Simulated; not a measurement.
## Single-point calculation of FeCo3

FeCo3 (P4/mmm, 4 atoms in the cell), computed with DFT PBE, scalar-relativistic, plane waves, PAW, spin-polarised.

The structure derives from a Materials Project entry. It belongs to a series of runs on one base structure; here: ferrimagnetic in the cell, signs +---. Figures and captions count atoms from 1; the log counts them from 0 in places.

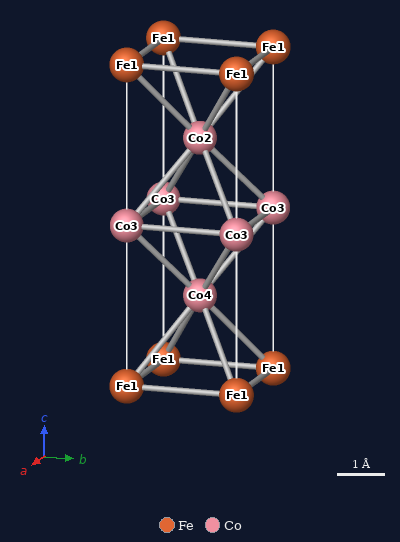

The structure (ball-and-stick view of the cell of the calculation, seen slightly off an axis; atoms are numbered from 1 in the order of the input). Near neighbours in the crystal (not all of them lie inside the picture): Fe has 8 Co at 2.50 Å and 4 Fe at 2.47 Å; Co has 8 Co at 2.46 to 2.47 Å and 4 Fe at 2.50 Å; Co has 12 Co at 2.46 to 2.47 Å.

The input
```yaml
crystal:
  lattice:
    - [2.46601, 0.0, 0.0]
    - [0.0, 2.46601, 0.0]
    - [0.0, 0.0, 7.063459]
  atoms:
    - { symbol: Fe, position: [0.0, 0.0, 0.0], spin: 4.0 }
    - { symbol: Co, position: [0.5, 0.5, 0.745404], spin: -3.0 }
    - { symbol: Co, position: [0.0, 0.0, 0.5], spin: -3.0 }
    - { symbol: Co, position: [0.5, 0.5, 0.254596], spin: -3.0 }
basis:
  ecutwfc: 420
kpoints:
  mp_grid: { grid: [16, 16, 6] }
hamiltonian:
  xc: pbe
scf:
  occupations: { method: gaussian, width: 0.1 }
  lower_state_search: "off"
output:
  forces: true
  stress: true
  eigenvalues: true
  populations: true
  write_density: true
  write_potential: true
  elf: true
  volumetric_format: npy
magnetization:
  spin_polarized: true
```

Run as:
```bash
dft run input.yaml --threads 1 --pin off --max-ram 2560MiB --backend cpu --events-out ev --progress --plain --runs-dir out
```

Output
```
Engine: dft, x86_64-unknown-linux-gnu
Pseudopotentials: kind: paw
Pseudopotential: Fe, paw, valence charge 16, recommended cutoff 420 eV (normal), Fe.paw
Pseudopotential: Co, paw, valence charge 17, recommended cutoff 420 eV (normal), Co.paw
Functional definition: PBE
  parameter kappa = 0.804
  parameter beta = 0.06672455060314922
  exchange = pbe_x(kappa = kappa, mu = beta*pi^2/3)
  correlation = pbe_c(beta = beta)
Crystal: 4 atoms, lattice volume = 42.954 Å³
Basis set: ecut = 420 eV, 807 PW (Γ), exchange–correlation on 36×36×96 points (8 copies of the dense FFT grid, shifted against one another)
Bands: 48, of which v1, the nominal top of the filled ones, is band 34 counted from 1 (33 counted from 0)
Symmetry: 16 space group operations
Space group: P4/mmm (ITA 123), of the structure as read, at distance tolerance 3.5e-5 Å
Magnetic group: BNS 123.339 (UNI 999), of the structure as read, at distance tolerance 3.5e-5 Å
k-points: 180 of 1536
Non-local potential: Fe, projectors of the file, l = 0: 3, l = 1: 2, l = 2: 3, l = 3: 1
Non-local potential: Co, projectors of the file, l = 0: 3, l = 1: 2, l = 2: 3, l = 3: 1
PAW form: soft (Blöchl's): semilocal exchange-correlation on the pseudo side does not see the compensation charge
PAW one-centre angular grid: Fe, 590 points (default); XC on 64 Gauss nodes
PAW one-centre angular grid: Co, 590 points (default); XC on 64 Gauss nodes
Initial density: superposition of atomic densities (chi_scale 0.1, normalization cell)
Starting moments: Σ|m| = 13 μB on 4 of 4 sites
Initial wavefunctions: pseudopotential atomic-orbital guess
Functional: x = pbe(κ = 0.804, μ = 0.2195149727645171), c = pbe(β = 0.06672455060314922)
iter 1 solved again at ethr=2.69e-3 eV; its pass at ethr=3.10e-3 eV (dr2=1.80e0 eV) is discarded
SCF iter   1: F=—  HF=-19857.283604 eV  |F-HF|=—  |Δ(HF+E_count)|=         —  Δρ=1.32e-1 (↑1.27e-1 ↓1.32e-1)  dr2=1.81e0  dr2_m=6.11e0  M=-2.672 μB ∫|m|=8.397 μB  β_m=0.30  ethr=2.69e-3  ⟨swp⟩=1.6  Hψ=78340  notcnv=0
Mixer restart at iter 1: flushing history
preconditioner: auto → Kerker (q_TF=auto, 2.938 Å⁻¹)  [metal: Δε(μ)=0.002 eV  Ē_g=10.992 eV  σ=0.100 eV  W_gap=0.01  n_scr=18 (ndim 8)  ℏωp=33.5 eV  f_vac=0.000  D(μ)=5.84/eV (n_scr^D=74)]
spin=Collinear: Kerker preconditioning applied to the charge; magnetization (m = ρ↑ − ρ↓) channel mixes plain (no charge-response kernel on spin).
spin-set hold released at iteration 1 (the charge has settled, or the pull on large starting moments outlasts its swing): the magnetisation degrees of freedom join the quasi-Newton model from the next iteration; the mixer history was flushed
SCF iter   2: F=—  HF=-19857.650727 eV  |F-HF|=—  |Δ(HF+E_count)|=   3.67e-1  Δρ=1.07e-1 (↑8.91e-2 ↓1.07e-1)  dr2=6.13e-1  dr2_m=3.63e0  M=-2.756 μB ∫|m|=8.137 μB  β_m=0.65  ethr=2.69e-3  ⟨swp⟩=2.1  Hψ=22546  notcnv=0
SCF iter   3: F=—  HF=-19859.429039 eV  |F-HF|=—  |Δ(HF+E_count)|=    1.78e0  Δρ=2.14e-1 (↑2.14e-1 ↓6.59e-2)  dr2=3.43e1  dr2_m=3.48e0  M=-1.791 μB ∫|m|=6.946 μB  β_m=0.38  ethr=9.15e-4  ⟨swp⟩=3.0  Hψ=37424  notcnv=0  defer=2275  recentre
SCF iter   4: F=—  HF=-19858.492048 eV  |F-HF|=—  |Δ(HF+E_count)|=   9.37e-1  Δρ=8.97e-2 (↑8.97e-2 ↓5.52e-2)  dr2=3.62e0  dr2_m=1.24e0  M=-2.375 μB ∫|m|=7.207 μB  β_m=0.42  ethr=9.15e-4  ⟨swp⟩=3.0  Hψ=34311  notcnv=0  defer=2482
SCF iter   5: F=—  HF=-19858.744336 eV  |F-HF|=—  |Δ(HF+E_count)|=   2.52e-1  Δρ=6.81e-2 (↑6.81e-2 ↓6.78e-2)  dr2=6.67e0  dr2_m=2.51e-1  M=-2.626 μB ∫|m|=6.344 μB  β_m=0.29  ethr=9.15e-4  ⟨swp⟩=2.6  Hψ=27991  notcnv=0  defer=2550
SCF iter   6: F=—  HF=-19858.517914 eV  |F-HF|=—  |Δ(HF+E_count)|=   2.26e-1  Δρ=1.48e-2 (↑7.49e-3 ↓1.48e-2)  dr2=1.11e-1  dr2_m=2.76e-2  M=-2.200 μB ∫|m|=6.231 μB  β_m=0.59  ethr=9.15e-4  ⟨swp⟩=2.1  Hψ=21061  notcnv=0  defer=2550
SCF iter   7: F=—  HF=-19858.515590 eV  |F-HF|=—  |Δ(HF+E_count)|=   2.32e-3  Δρ=5.25e-3 (↑3.99e-3 ↓5.25e-3)  dr2=2.45e-2  dr2_m=5.20e-3  M=-2.211 μB ∫|m|=6.107 μB  β_m=0.64  ethr=1.66e-4  ⟨swp⟩=2.2  Hψ=21521  notcnv=0  defer=2544
SCF iter   8: F=—  HF=-19858.518266 eV  |F-HF|=—  |Δ(HF+E_count)|=   2.68e-3  Δρ=9.97e-3 (↑9.97e-3 ↓3.31e-3)  dr2=8.32e-2  dr2_m=6.49e-3  M=-2.230 μB ∫|m|=6.094 μB  β_m=0.82  ethr=3.66e-5  ⟨swp⟩=2.0  Hψ=19738  notcnv=0  defer=2537  recentre
SCF iter   9: F=—  HF=-19858.517113 eV  |F-HF|=—  |Δ(HF+E_count)|=   1.15e-3  Δρ=2.71e-3 (↑2.71e-3 ↓1.78e-3)  dr2=6.14e-3  dr2_m=8.77e-4  M=-2.252 μB ∫|m|=6.078 μB  β_m=0.91  ethr=3.66e-5  ⟨swp⟩=1.1  Hψ=15129  notcnv=0  defer=2528
SCF iter  10: F=—  HF=-19858.517293 eV  |F-HF|=—  |Δ(HF+E_count)|=   1.81e-4  Δρ=3.49e-3 (↑3.49e-3 ↓1.77e-3)  dr2=8.40e-3  dr2_m=7.94e-4  M=-2.270 μB ∫|m|=6.094 μB  β_m=0.95  ethr=9.16e-6  ⟨swp⟩=1.1  Hψ=14908  notcnv=0  defer=2528
SCF iter  11: F=—  HF=-19858.517209 eV  |F-HF|=—  |Δ(HF+E_count)|=   8.43e-5  Δρ=2.45e-3 (↑2.45e-3 ↓1.15e-3)  dr2=5.49e-3  dr2_m=2.10e-4  M=-2.280 μB ∫|m|=6.102 μB  β_m=0.82  ethr=9.16e-6  ⟨swp⟩=1.1  Hψ=14844  notcnv=0  defer=2528
SCF iter  12: F=—  HF=-19858.517062 eV  |F-HF|=—  |Δ(HF+E_count)|=   1.47e-4  Δρ=8.50e-4 (↑8.50e-4 ↓1.29e-4)  dr2=4.39e-4  dr2_m=5.64e-5  M=-2.279 μB ∫|m|=6.097 μB  β_m=0.74  ethr=8.20e-6  ⟨swp⟩=1.0  Hψ=14850  notcnv=0  defer=2528
SCF iter  13: F=—  HF=-19858.517054 eV  |F-HF|=—  |Δ(HF+E_count)|=   8.16e-6  Δρ=6.82e-4 (↑6.82e-4 ↓1.55e-4)  dr2=2.64e-4  dr2_m=3.69e-5  M=-2.282 μB ∫|m|=6.097 μB  β_m=0.82  ethr=6.55e-7  ⟨swp⟩=1.0  Hψ=14916  notcnv=0  defer=2528
SCF iter  14: F=—  HF=-19858.517094 eV  |F-HF|=—  |Δ(HF+E_count)|=   4.00e-5  Δρ=1.17e-3 (↑1.17e-3 ↓4.86e-4)  dr2=9.21e-4  dr2_m=7.05e-5  M=-2.288 μB ∫|m|=6.098 μB  β_m=0.55  ethr=3.95e-7  ⟨swp⟩=1.0  Hψ=14749  notcnv=0  defer=2528  recentre
SCF iter  15: F=—  HF=-19858.517065 eV  |F-HF|=—  |Δ(HF+E_count)|=   2.87e-5  Δρ=2.38e-4 (↑2.38e-4 ↓5.78e-5)  dr2=3.83e-5  dr2_m=4.72e-6  M=-2.286 μB ∫|m|=6.097 μB  β_m=0.78  ethr=3.95e-7  ⟨swp⟩=1.0  Hψ=14756  notcnv=0  defer=2528
SCF iter  16: F=—  HF=-19858.517062 eV  |F-HF|=—  |Δ(HF+E_count)|=   2.91e-6  Δρ=1.28e-4 (↑1.28e-4 ↓6.30e-5)  dr2=9.49e-6  dr2_m=1.10e-6  M=-2.287 μB ∫|m|=6.098 μB  β_m=0.81  ethr=5.72e-8  ⟨swp⟩=1.0  Hψ=14877  notcnv=0  defer=2528
SCF iter  17: F=—  HF=-19858.517062 eV  |F-HF|=—  |Δ(HF+E_count)|=   5.39e-7  Δρ=1.63e-5 (↑1.63e-5 ↓1.42e-5)  dr2=2.33e-7  dr2_m=9.59e-9  M=-2.287 μB ∫|m|=6.098 μB  β_m=0.90  ethr=1.42e-8  ⟨swp⟩=2.0  Hψ=18445  notcnv=0  defer=2528
SCF iter  18: F=—  HF=-19858.517062 eV  |F-HF|=—  |Δ(HF+E_count)|=   1.67e-8  Δρ=1.86e-5 (↑1.86e-5 ↓1.25e-5)  dr2=3.05e-7  dr2_m=1.10e-8  M=-2.287 μB ∫|m|=6.098 μB  β_m=0.90  ethr=1.49e-10  ⟨swp⟩=12.5  Hψ=113609  notcnv=0
SCF iter  19: F=-19858.517062 eV  HF=-19858.517062 eV  |F-HF|=6.91e-8  |Δ(HF+E_count)|=   9.73e-9  Δρ=1.04e-5 (↑1.04e-5 ↓2.87e-6)  dr2=7.59e-8  dr2_m=5.76e-9  M=-2.287 μB ∫|m|=6.098 μB  ethr=1.49e-10  ⟨swp⟩=6.0  Hψ=88108  notcnv=0
SCF 1 converged in 19 iterations: F = -19858.517062 eV  dr2 = 7.59e-8
  greatest PAW one-centre occupation: 1.001 electrons in one spin orbital (limit 2), on the Co atom at site 2 (counted from 0), in its partial waves of l = 1
```

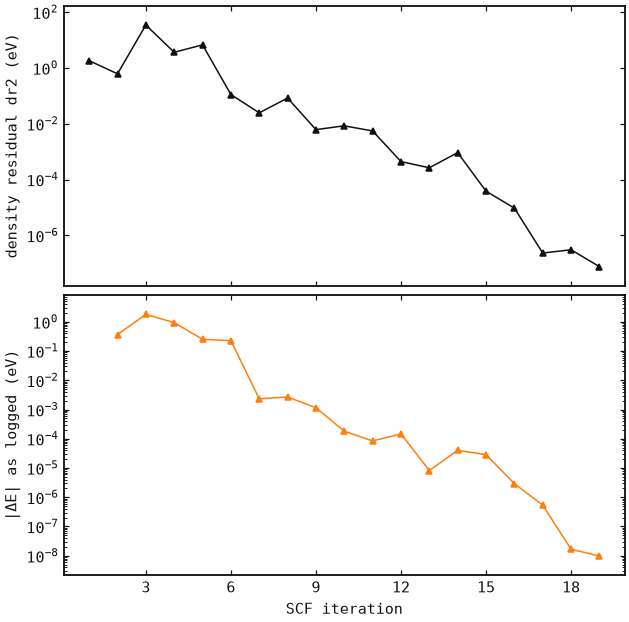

Convergence of the self-consistent field: density residual dr2 and size of the energy change against the SCF iteration. The residual falls unevenly and jumps up by a factor of two or more 3 times on the way down.

```
SCF converged after 19 iterations
Magnetization: -2.2875 μB (32.3563 up, 34.6437 down)
Absolute magnetization: 6.0988 μB (∫|ρ↑−ρ↓|, with the PAW one-centre terms)
Spin contamination: 1.4840 ħ² per cell (⟨S²⟩ above its minimum at these occupations)
Per-site moments (μB) at R_I (Å): [(1.7262174972140139, 1.0172291249999998), (-1.2574110330789687, 1.014220151917746), (-1.6325435255398753, 1.014220151917746), (-1.2574110330789694, 1.014220151917746)]
Free energy (F): -19858.517062 eV
Harris-Foulkes:  -19858.517062 eV  (|F-HF|=6.91e-8)
Internal energy: -19858.489026 eV  (E = F + TS)
E sigma→0 (E₀):  -19858.503044 eV
Entropy (-TS):   -0.028036 eV (-7.009 meV/atom)
Fermi energy:    19.241995 eV
--- Per-component energies (eV) ---
  E_band       = -914.776071
  E_kinetic    = 1715.029200
  E_local      = -10480.689689  (includes V_loc(G=0)·N_el)
  E_nonlocal   = 1576.899014
  E_hartree    = 4402.307841
  E_xc         = -596.318332
  E_vxc        = -769.298420  (∫ρ·V_xc dr)
  E_paw        = -5909.414652  (= ΣΔE_a)
  E_vpaw       = -1761.333349  (= ΣTr[D̂ρ^β])
  E_aug_tail   = 0.001148  (compensation charges beyond the density's cutoff)
  E_ewald      = -10566.303556
  E_smearing   = -0.028036  (= −TS)
  E_closure    = -0.000000  (closes the sum)
  Σ components = -19858.517062   (vs F -19858.517062, Δ=0.00e0)
--- Forces (eV/Å), atoms counted from 1 ---
  atom   1  Fe    -0.00000000    -0.00000000     0.00000000
  atom   2  Co     0.00000000     0.00000000     0.19550361
  atom   3  Co    -0.00000000     0.00000000     0.00000000
  atom   4  Co     0.00000000     0.00000000    -0.19550361
  max |Σ_I F_I| component: 2.78e-17 eV/Å
--- Stress (GPa, compression-positive) ---
       -0.107365       0.000000       0.000000
        0.000000      -0.107365       0.000000
        0.000000       0.000000       1.762296
  P = ⅓ Tr σ = 0.5159 GPa (5.159 kbar)
--- Band table (eV; the first three rows and the last of 360) ---
  k-point 0 ↑: bands = ["-75.1007", "-75.0955", "-74.9037", "-68.9262", "-38.4785", "-38.4097", "-38.2942", "-38.2942", "-38.2807", "-38.2807", "-38.1706", "-38.0828", "-38.0828", "-35.0461", "-34.7751", "-34.7751", "10.1222", "12.9989", "13.0575", "14.5818", "15.2637", "16.2927", "16.6664", "17.4209", "17.4209", "17.6818", "17.7756", "18.3027", "18.4079", "18.5554", "18.5554", "18.9640", "18.9640", "19.2212", "19.5745", "19.7931", "20.2365", "20.2830", "20.2830", "21.5623", "29.4957", "34.4701", "34.4701", "38.9143", "39.0282", "39.0376", "39.0376", "39.1112"]
  k-point 1 ↑: bands = ["-75.1006", "-75.0955", "-74.9037", "-68.9262", "-38.4779", "-38.4105", "-38.2941", "-38.2941", "-38.2809", "-38.2809", "-38.1704", "-38.0828", "-38.0828", "-35.0461", "-34.7751", "-34.7751", "10.2145", "12.2589", "13.7264", "14.6076", "15.2844", "16.1716", "16.7985", "17.4347", "17.4347", "17.7437", "17.7680", "18.3864", "18.4085", "18.4380", "18.4380", "19.1137", "19.1137", "19.1991", "19.5626", "19.8091", "20.2319", "20.2337", "20.2337", "21.1829", "30.0229", "34.6211", "34.6211", "37.0919", "37.8163", "37.8163", "39.7848", "40.1176"]
  k-point 2 ↑: bands = ["-75.1006", "-75.0956", "-74.9037", "-68.9262", "-38.4767", "-38.4121", "-38.2938", "-38.2938", "-38.2812", "-38.2812", "-38.1700", "-38.0828", "-38.0828", "-35.0461", "-34.7751", "-34.7751", "10.4872", "11.5438", "14.1713", "14.6860", "15.3333", "16.0028", "16.9970", "17.4656", "17.4656", "17.6647", "18.0054", "18.2828", "18.2828", "18.4097", "18.6613", "19.1560", "19.3560", "19.3560", "19.5421", "19.8382", "20.1090", "20.1090", "20.2221", "20.3087", "31.3547", "35.0620", "35.0620", "35.1128", "36.7054", "36.7054", "39.8238", "39.9897"]
  k-point 179 ↓: bands = ["-76.8497", "-76.5513", "-76.5512", "-66.8906", "-40.2152", "-40.2152", "-40.1430", "-39.9380", "-39.9380", "-39.9177", "-39.9177", "-39.7829", "-39.7823", "-33.1409", "-33.1409", "-32.9904", "14.2772", "14.3714", "14.6060", "14.8745", "14.8745", "15.3163", "15.4447", "15.4447", "17.5609", "17.5609", "18.0981", "18.3256", "18.4521", "18.4521", "18.7877", "18.8003", "19.0690", "19.0693", "20.0560", "21.0106", "24.0457", "24.0457", "24.0819", "24.0819", "29.2500", "29.2886", "29.7926", "30.0757", "31.3706", "31.3706", "31.4825", "31.4825"]
--- Löwdin populations: 4 sites ---
  site symbol       q [e]    m [muB]
     0     Fe     15.8111     1.7772
     1     Co     16.7774    -1.2511
     2     Co     16.7633    -1.6576
     3     Co     16.7774    -1.2511
  spilling = 0.012996 (of n_electrons = 67.000000)
```

File populations.tsv
```
# site	symbol	l	j	q_up	q_dn
# orbitals = lowdin
# n_electrons = 67.000000
# spilling = 0.012996
0	Fe	0_3S	-	0.992733	0.992953
0	Fe	0_4S	-	0.478934	0.452785
0	Fe	1_3P	-	2.998404	2.998194
0	Fe	2_3D	-	4.324047	2.573030
1	Co	0_3S	-	0.993424	0.993104
1	Co	0_4S	-	0.474516	0.467725
1	Co	1_3P	-	2.998579	2.998670
1	Co	2_3D	-	3.296634	4.554796
2	Co	0_3S	-	0.993290	0.993305
2	Co	0_4S	-	0.476156	0.483323
2	Co	1_3P	-	2.998625	2.998658
2	Co	2_3D	-	3.084760	4.735180
3	Co	0_3S	-	0.993424	0.993104
3	Co	0_4S	-	0.474516	0.467725
3	Co	1_3P	-	2.998579	2.998670
3	Co	2_3D	-	3.296634	4.554796
```

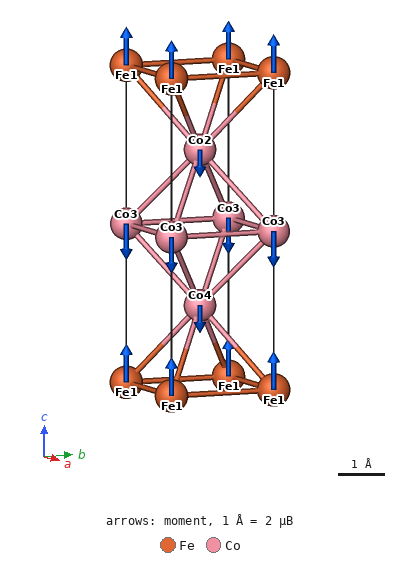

Magnetic moments of the sites as blue arrows (ball-and-stick view of the cell of the calculation, seen slightly off an axis; atoms are numbered from 1 in the order of the input); small moments hardly show. The run is collinear, so the axis drawn is arbitrary. Site moments: Fe1 (1.73 μB); Co3 (−1.63 μB); Co2, Co4 (−1.26 μB). They are counted near the atoms and needn't add up to the moment of the cell.

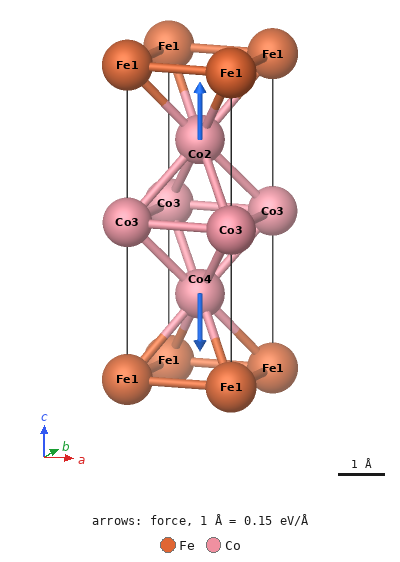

Forces on the atoms as blue arrows (ball-and-stick view of the cell of the calculation, seen slightly off an axis; atoms are numbered from 1 in the order of the input). The largest act on Co2, Co4 (0.20 eV/Å). The geometry is not a stationary point of this energy.

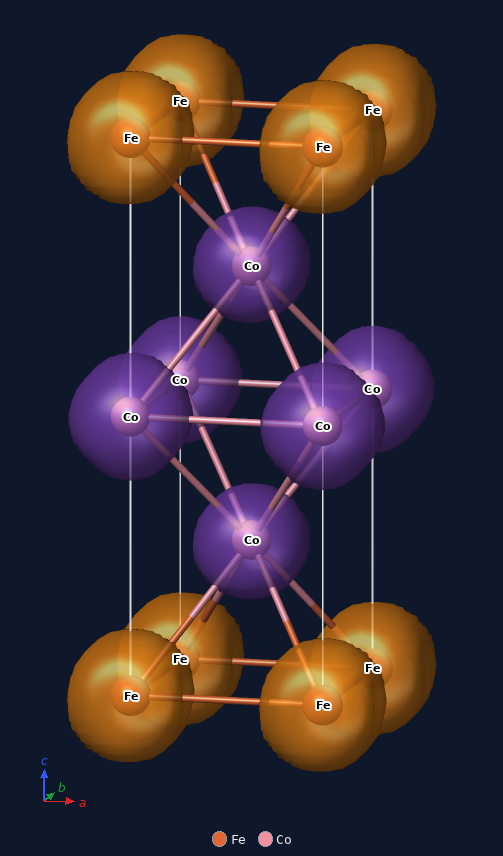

Isosurfaces of the spin density (up minus down) at +0.15 (orange) and −0.15 e/Å³ (purple), seen slightly off an axis. Sticks mark near contacts. The outline is the cell set on symmetry axes of the magnetic structure. The spin density sits on Fe: +1.7 μB; Co: −1.3 μB (×2) and −1.6 μB in one cell of 4 atoms: ferrimagnetic. The cell of the calculation (4 atoms) carries 2.3 μB net. The fields are those of the smooth PAW valence density.

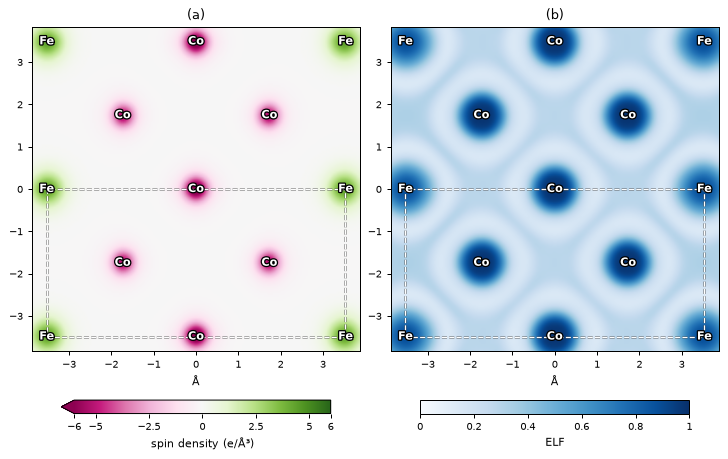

(a) spin density (up minus down); (b) ELF on the (11̄0) plane of the conventional cell of the magnetic structure. The section cuts through Fe and Co sites. Co–Co (2.46 Å): the ELF is about 0.25 at the midpoint; no shared electron pair. Fe–Co (2.50 Å): the ELF is about 0.30 at the midpoint (no localised pair between them). The strong features right at Fe and Co lie inside the PAW spheres (semicore, d or f shells) and say nothing about bonding. The spin density sits on Fe: +1.7 μB; Co: −1.3 μB (×2) and −1.6 μB in one cell of 4 atoms: ferrimagnetic. The cell of the calculation (4 atoms) carries 2.3 μB net.

Results in brief

```csv
quantity,value
outcome,converged
space group (tolerance 0.01 Å),P4/mmm (123)
electrons treated,67
free energy,−19858.5171 eV
Fermi energy,19.242 eV
gap on the k-point mesh,none (metallic)
net moment of the cell,−2.29 μB
integrated absolute moment,6.10 μB
pressure,0.52 GPa
largest force (length of the vector),0.196 eV/Å
hardware,"1 thread of AMD EPYC (Zen 3), 32 GiB of memory available, shared host"
wall time,72 s
peak memory,0.77 GiB
```
